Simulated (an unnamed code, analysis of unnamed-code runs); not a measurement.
# Where V_S (site 2) puts its levels in the gap of SrAl2S4 (Cccm)

Wanted: the transition levels of a vacancy in SrAl2S4 (Cccm), from a cell of 84 host atoms with 1 S taken out.

Calculated with the unnamed code; place-levels on PBEsol runs: charge-transition levels and formation energies with image-charge correction and potential alignment at the atomic sites.

### 1. The structure

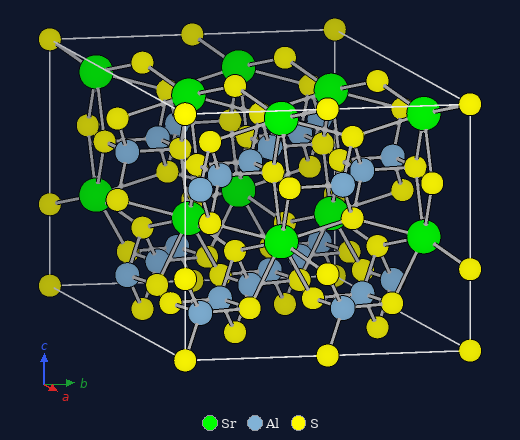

Start, viewed slightly off an axis; strontium green, aluminium light blue, sulfur yellow. Bonds to atoms that aren't drawn are left out. Some periodic images of atoms are drawn too.

The cell holds 83 atoms: 12 Sr, 24 Al and 47 S. Cell: a = 15.733 Å, b = 11.937 Å, c = 10.415 Å, α = 90.0°, β = 90.0°, γ = 78.5°. It derives from SrAl2S4 (space group Cccm). Nearest the centre at fractional (0.500, 0.250, 0.835): Al15 at 2.27 Å, Al21 at 2.27 Å, Sr10 at 3.11 Å, Sr9 at 3.11 Å, S69 at 3.44 Å, S75 at 3.45 Å, S77 at 3.45 Å, S46 at 3.75 Å.

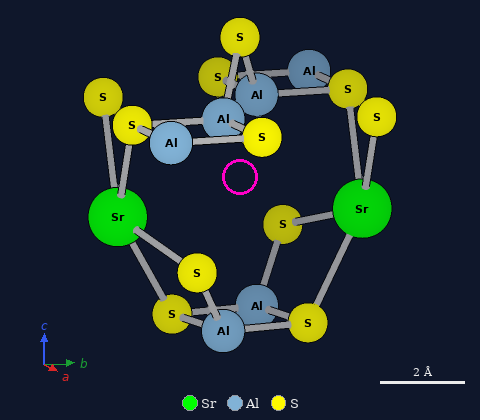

The atoms within 5 Å of the centre. A ring marks the centre wherever it is empty.

Known beforehand: the electronic dielectric constant, (5.15, 4.65, 4.64), and the static one, (9.32, 8.46, 7.92), from a response run on this crystal (DFPT, PBEsol) at that run's own cell.

The cell's shortest repeat is 10.4 Å.

### 2. The runs of each charge state

Levels follow from differences of total energies between charge states, each relaxed by itself.

Each atom starts 0.08 Å or so off its site in a random direction: a symmetric start keeps its symmetry, and would miss off-centre moves and Jahn–Teller distortions. Forces are taken at the zone centre alone. The cell holds 1 electron fewer than the neutral one, with a uniform background that keeps it neutral on the whole. The electron count is odd, so at least one spin is unpaired; this run locks the moment at 1 μB.

The sampling was tested on the host first: at the k-points planned (1x1x1 Gamma-centred) its energy lies 0.013 eV an atom from the dense-mesh value, under the bound of 0.02 eV set for this test; that bounds the host's error, not the defect's.

One state's input; the others differ in charge, spin, start and seed, and in occupations where the table says so.

Input file qp1_M1.relax_smeared/input.yaml:

```yaml
crystal:
  lattice:
    - [11.83417126, 10.36681709, 0.0]
    - [-5.91708563, 10.36681709, 0.0]
    - [0.0, 0.0, 10.41477452]
  atoms:
    - { symbol: Sr, position: [0.16666667, 0.33333333, 0.25] }
    - { symbol: Sr, position: [0.16666667, 0.83333333, 0.25] }
    - { symbol: Sr, position: [0.5, 0.0, 0.25] }
[... 4 atom lines left out ...]
    - { symbol: Sr, position: [0.16666667, 0.83333333, 0.75] }
[... 1 atom line left out ...]
    - { symbol: Sr, position: [0.5, 0.5, 0.75] }
    - { symbol: Sr, position: [0.83333333, 0.16666667, 0.75] }
[... 4 atom lines left out ...]
    - { symbol: Al, position: [0.41320912, 0.82521395, 0.0] }
[... 2 atom lines left out ...]
    - { symbol: Al, position: [0.25345755, 0.00811938, 0.0] }
[... 1 atom line left out ...]
    - { symbol: Al, position: [0.58679088, 0.17478605, 0.0] }
    - { symbol: Al, position: [0.58679088, 0.67478605, 0.0] }
[... 5 atom lines left out ...]
    - { symbol: Al, position: [0.41240626, 0.82601681, 0.5] }
[... 5 atom lines left out ...]
    - { symbol: Al, position: [0.58759374, 0.67398319, 0.5] }
[... 5 atom lines left out ...]
    - { symbol: S, position: [0.39404478, 0.52065854, 0.0] }
    - { symbol: S, position: [0.72737811, 0.18732521, 0.0] }
    - { symbol: S, position: [0.72737811, 0.68732521, 0.0] }
[... 1 atom line left out ...]
    - { symbol: S, position: [0.27262189, 0.81267479, 0.0] }
[... 1 atom line left out ...]
    - { symbol: S, position: [0.60595522, 0.97934146, 0.0] }
    - { symbol: S, position: [0.93928856, 0.14600812, 0.0] }
[... 4 atom lines left out ...]
    - { symbol: S, position: [0.54909077, 0.86561255, 0.5] }
[... 5 atom lines left out ...]
    - { symbol: S, position: [0.45090923, 0.63438745, 0.5] }
[... 11 atom lines left out ...]
    - { symbol: S, position: [0.5, 0.75, 0.16513808] }
[... 5 atom lines left out ...]
    - { symbol: S, position: [0.33333333, 0.91666667, 0.66513808] }
[... 1 atom line left out ...]
    - { symbol: S, position: [0.66666667, 0.58333333, 0.66513808] }
[... 5 atom lines left out ...]
    - { symbol: S, position: [0.83333333, 0.91666667, 0.83486192] }
  supercell: [1, 1, 1]
  defects: [{ vacancy: 80 }]
total_charge: 1
basis:
  ecutwfc: 420
  xc_grid: 2
hamiltonian:
  xc: pbesol
kpoints:
  mp_grid: { grid: [1, 1, 1] }
magnetization:
  spin_polarized: true
  initial_magnetization: 1
  spin_locking: { lock_magnetization: hard }
scf:
  occupations: { method: fermi_dirac, width: 0.01 }
  max_iter: 60
output:
  forces: true
  charged_corrections: { epsilon: [5.15, 4.65, 4.64], static_epsilon: [9.32, 8.46, 7.92] }
relax:
  f_tol: 0.01
  max_steps: 80
  random_displacement: { amplitude: 0.08, seed: 7 }
checkpoint:
  write: "../qp1_M1.relax_smeared.run"
  compress: false
  write_wavefunctions: true
  write_every: 100000
```

On the command line:

```sh
> dft run input.yaml --threads 4 --pin off --max-ram 7536MiB --backend cpu --events-out ev --progress --plain --runs-dir out
```

The run of this state that the levels use, under PBEsol:

Input file qp1_M1.point/input.yaml:

```yaml
crystal:
  checkpoint: "../qp1_M1.relax_smeared.run"
  host: checkpoint
total_charge: 1
basis:
  ecutwfc: 420
  xc_grid: 2
hamiltonian:
  xc: pbesol
kpoints:
  mp_grid: { grid: [1, 1, 1] }
magnetization:
  spin_polarized: true
  initial_magnetization: 1
  spin_locking: { lock_magnetization: hard }
scf:
  occupations: { method: fermi_dirac, width: 0.01 }
  max_iter: 60
output:
  forces: true
  eigenvalues: true
  charged_corrections:
    epsilon: [5.15, 4.65, 4.64]
    static_epsilon: [9.32, 8.46, 7.92]
    defect_position: [0.5, 0.25, 0.834862]
  eigenstates: { localisation: true }
  populations: true
  efg: {}
  band_densities: [{ bands: [v1, v1] }, { bands: [c1, c1] }]
  write_density: true
  write_potential: true
  volumetric_format: npy
  elf: true
checkpoint:
  read: "../qp1_M1.relax_smeared.run"
  write: "../qp1_M1.point.run"
  compress: false
  write_wavefunctions: false
  write_every: 100000
```

Relaxations under PBEsol at the zone centre alone; times on 4 threads of Intel Xeon 6975P-C (Granite Rapids), shared host:

| charge | moment (μB) | occupations | outcome | steps | largest displacement against the far atoms (Å) | time |
| --- | --- | --- | --- | --- | --- | --- |
| +1 | 1 | fermi-dirac | converged | 6 | 0.15 | 64 s |
| 0 | 0 | fermi-dirac | converged | 6 | 0.19 | 32 s |

Single points under PBEsol at the zone centre alone; times on 4 threads of Intel Xeon 6975P-C (Granite Rapids), shared host:

| charge | moment (μB) | occupations | outcome | time |
| --- | --- | --- | --- | --- |
| +1 | 1 | fermi-dirac | converged | 18 s |
| 0 | 0 | fermi-dirac | converged | 6 s |

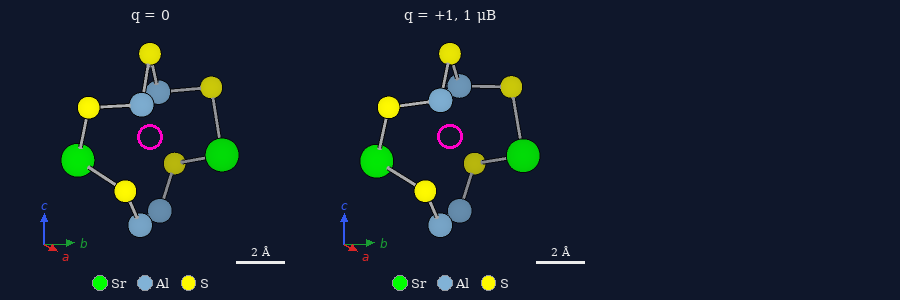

The structures near the centre after relaxation with PBEsol, by charge. A ring marks the centre wherever it is empty.

Distances (Å) from the ideal centre to the nearest atoms after relaxation with PBEsol:

| charge | moment (μB) | 1. | 2. | 3. | 4. | 5. | 6. |
| --- | --- | --- | --- | --- | --- | --- | --- |
| 0 | 0 | Al 2.09 | Al 2.10 | Sr 3.18 | Sr 3.19 | S 3.40 | S 3.41 |
| +1 | 1 | Al 2.38 | Al 2.38 | Sr 3.24 | Sr 3.25 | S 3.40 | S 3.41 |

### 3. place-levels, PBEsol

A charged cell interacts with its images and the background, and its potential has another zero than the host's. place-levels removes the first by a point-charge model, screened by the static dielectric constant since the ions have relaxed around the charge, and the second by comparing potentials at atoms far from the defect.

The host is a run of the defect-free crystal in the same cutoffs, grids and k-points, so that basis and sampling errors cancel in part in the differences. Its band edges come from a run of the primitive cell that searches the zone for them. The host is run in a cell of 42 atoms on a matching mesh. Chemical potentials are energies per atom of S (S12 rings, Pnnm, not the stable S8 form), run with the same functional and cutoff.

Input file levels.point.yaml:

```yaml
host:
  run: host.point.run
  levels_from: { run: edges.point.run }
states: [qp1_M1.point.run, q0.point.run]
geometry_from:
  qp1_M1.point.run: qp1_M1.relax_smeared.run
  q0.point.run: q0.relax_smeared.run
  host.point.run: host.relax.run
chemical_potentials:
  S:
    energy: -884.879081
    dataset: "<sha256 of the dataset>"
epsilon: [5.15, 4.65, 4.64]
static_epsilon: [9.32, 8.46, 7.92]
vertical:
  - { from: qp1_M1.point.run, to: qp1_M1.point_neutral.run }
```

On the command line:

```sh
> dft place-levels levels.point.yaml -- --threads 4 --pin off --max-ram 7536MiB
```

Numbers of over 12 decimals in the logs are rounded to 6 here.

What it wrote:

```text
[... repeated set-up lines and file paths are left out, and long positions are rounded to six places ...]
(+1/0) 0.993 eV above the valence edge, 2.808 eV under the conduction edge
formation energy of charge +1: +2.366 eV with the Fermi level at the valence edge
formation energy of charge 0: +3.360 eV with the Fermi level at the valence edge
vertical +1 to 0: no energy, since no alignment is typed
  the change from vertical[0].from (qp1_M1.point.run) to vertical[0].to (qp1_M1.point_neutral.run): by its potential at epsilon [5.15, 4.65, 4.64] it stands at 0.500 0.249 0.962, with an rms radius of about 1.5 Å (1.0 1.0 0.6 Å across the planes of the cell's [...]
  edges by pbesol of host.levels_from (edges.point.run), its mesh sampled to repeats of 31.24 Å (the valence edge +0.031 eV and the conduction edge -0.022 eV from those of the host's own run), gap 3.801 eV; the host is sampled to repeats of 10.41 Å
  the defect's cells are sampled to repeats of 10.41 Å, like sampling
  charge +1: -96210.7424 eV with its correction of +0.069 eV, at epsilon [9.32, 8.46, 7.92], aligned at sites: -0.1184 eV, mean over 64 atomic sites at or beyond 5.21 Å from the host's site at [0.5000, 0.2500, 0.8352] by the defect at [0.5000, 0.2500, [...]
  charge 0: +0.000 eV for its dipole among its images, +0.000 omitted
  of states[0] (qp1_M1.point.run): its only k-point is the zone centre, where a defect's energies can be off by tenths of an eV or more: see "From the zone centre to a mesh" in the quickstart
  of states[1] (q0.point.run): its only k-point is the zone centre, where a defect's energies can be off by tenths of an eV or more: see "From the zone centre to a mesh" in the quickstart; [...]
  of vertical[0].from (qp1_M1.point.run): its only k-point is the zone centre, where a defect's energies can be off by tenths of an eV or more: see "From the zone centre to a mesh" in the quickstart
  of vertical[0].to (qp1_M1.point_neutral.run): its only k-point is the zone centre, where a defect's energies can be off by tenths of an eV or more: see "From the zone centre to a mesh" in the quickstart
```

It took 0.18 s on 4 threads of Intel Xeon 6975P-C (Granite Rapids), shared host.

Levels between the charges placed, in eV above the valence top:

|  | gap (eV) | (+1/0) |
| --- | --- | --- |
| PBEsol | 3.80 | 0.99 |

Corrections by state:

| charge | moment (μB) | image terms and alignment (eV) | band filling (eV) | ε used | over the lowest of its charge, as the program ranks them, band filling apart (eV) |
| --- | --- | --- | --- | --- | --- |
| +1 | 1.0 | 0.069 | - | principal values (7.92, 8.46, 9.32) | 0.000 |
| 0 | 0.0 | 0.000 | - | - | 0.000 |

The charged structures listed were also run neutral, and place-levels reads from each pair, by the potential or the spins, how wide the charge is by which they differ; that can be the carrier of either run.

| charge | rms radius (Å) | spread where it is widest against the cell (Å) | wide from (Å) | reading |
| --- | --- | --- | --- | --- |
| +1 | 1.5 | 0.97 | 2.03 | narrow |

The neutral runs of these pairs need not share the spin of the lowest neutral state, and very wide values only mean spread over the cell.

From the program's caveats on the states, each cut to its opening words:

- charge +1 (1 μB), 0: its only k-point is the zone centre, where a defect's energies can be off by tenths of an eV or more
- charge 0: its displacements don't fall off away from the defect: farther atoms stand 0.014 Å off the host's places

Chemical potentials of the elements' reference phases, run alike. Formation energies (elemental references), with the Fermi level at the valence top and at the conduction bottom (gap 3.80 eV):

| charge | at valence top (eV) | at conduction bottom (eV) | correction included (eV) |
| --- | --- | --- | --- |
| +1 | 2.37 | 6.17 | 0.07 |
| 0 | 3.36 | 3.36 | 0.00 |

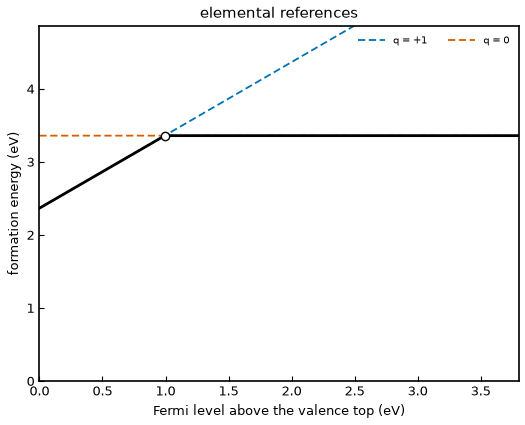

Formation energy against Fermi level; the thick line follows the lowest charge state and circles mark the transition levels.

### 4. Results

```
gap of the host                                                             : 3.80 eV (PBEsol)
level (plus 1/0)                                                            : 0.99 eV above the valence top
lowest of the charges placed, just above the valence top (0.02 eV)          : +1
lowest of the charges placed, just below the conduction bottom (0.02 eV)    : 0
lowest formation energy at mid-gap of the charges run, elemental references : 3.36 eV
```

**Reading.** Of the charges placed (0 and +1), the lowest changes at 0.99 eV (+1/0) above the valence top, in a gap of 3.80 eV. Charges above +1 and below 0 were not placed, so these runs say nothing of levels that involve them. States placed: +1 at 1 μB; 0 at 0 μB. Other spin states or structures, where not listed, weren't placed. Keep in mind: sampling at the zone centre alone can move energies of charged and open-shell states by tenths of an eV or more in cells of this size; PBEsol makes the gap too small and tends to spread out bound carriers.

[Logs are printed without paths, hosts, clocks, repeated set-up lines and the standing remarks that a program may print on its own settings, such as how far it seeks lower states.]

[Hosts, paths, dates, database ids (printed as entryN), source tags and the programs' standing remarks are cut or masked in the printed files.]

[Where a table of states has a column of steps, it counts the stored structures, which are thinned; the runs took as many ionic steps or more.]

[A defect's name tells the site on which it was built; relaxed atoms can leave that site.]

[For some hosts the program warned that the k-mesh of the response run may be too coarse for force constants and the static dielectric constant; such warnings are not shown here.]
